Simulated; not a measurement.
# SrAl₄ seen along its three axes

Strontium Aluminide (SrAl₄), tetragonal, space group I4/mmm (No. 139), with a = 4.413 Å and c = 11.178 Å. Cell and atoms were relaxed with PBEsol.

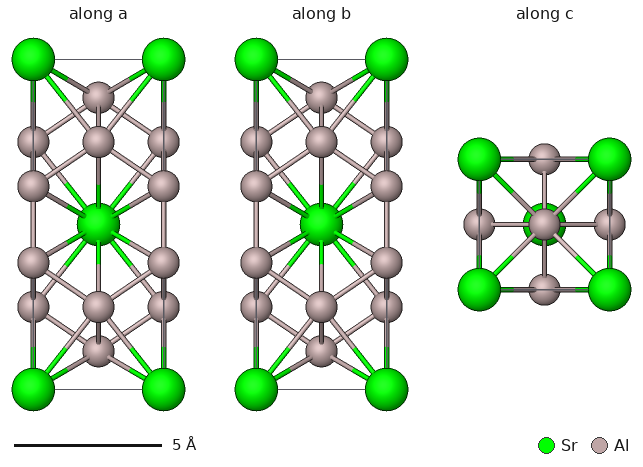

Down c the outline of the cell is a square, 4.41 Å on a side. The other two views show the cell's height c = 11.18 Å.

Atoms that lie behind one another merge in such a view: the 27 balls drawn show at 17 places down a, 17 places down b and 9 places down c.

The run (cell relaxation, PBEsol, SrAl4, 5 atoms, k-mesh 14×14×14, cutoff 420 eV) took 36 s on 4 threads of Arm Neoverse V2, shared host.
